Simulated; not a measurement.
# Monte Carlo simulation of the spins in Ti₃Al

Ti₃Al (space group Fm3̄m, No. 225), with a = 6.464 Å. Classical Heisenberg spins (512 of them), simulated by Monte Carlo with exchange couplings computed with LDA.

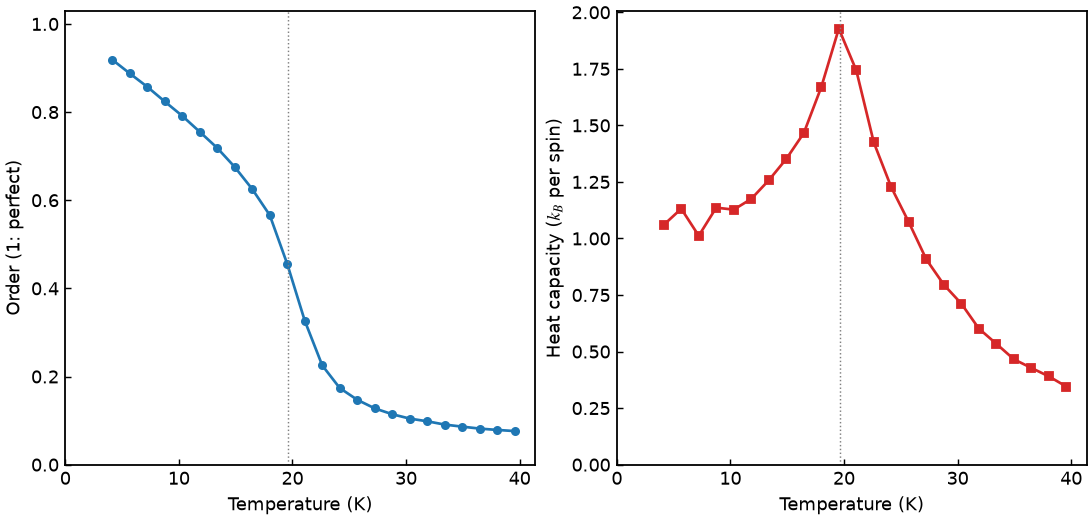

The heat capacity peaks near 19.6 K, where the ferromagnetic order breaks down; the grid of temperatures makes this uncertain by some 1.6 K. Mean-field theory with the same couplings puts the transition at 35 K, about 80 % higher, because it leaves out the fluctuations of neighbouring spins. Couplings and temperature belong to the order that was computed; the real material may order differently. Above the peak a little order remains because the simulated piece of crystal is finite, and the scatter of the points is statistical. Towards low temperature the heat capacity tends to one k_B per spin, not to zero: the spins are classical vectors.

The run says nothing on whether this crystal structure is the stable one.

Run time: 5.4 min on 2 threads of Arm Neoverse V2, shared host (SCF, exchange couplings and bands, from a saved state, LDA, spin-polarised, Ti3Al, 4 atoms, k-mesh 12×12×12, cutoff 420 eV). The earlier runs whose files it reads are not counted.
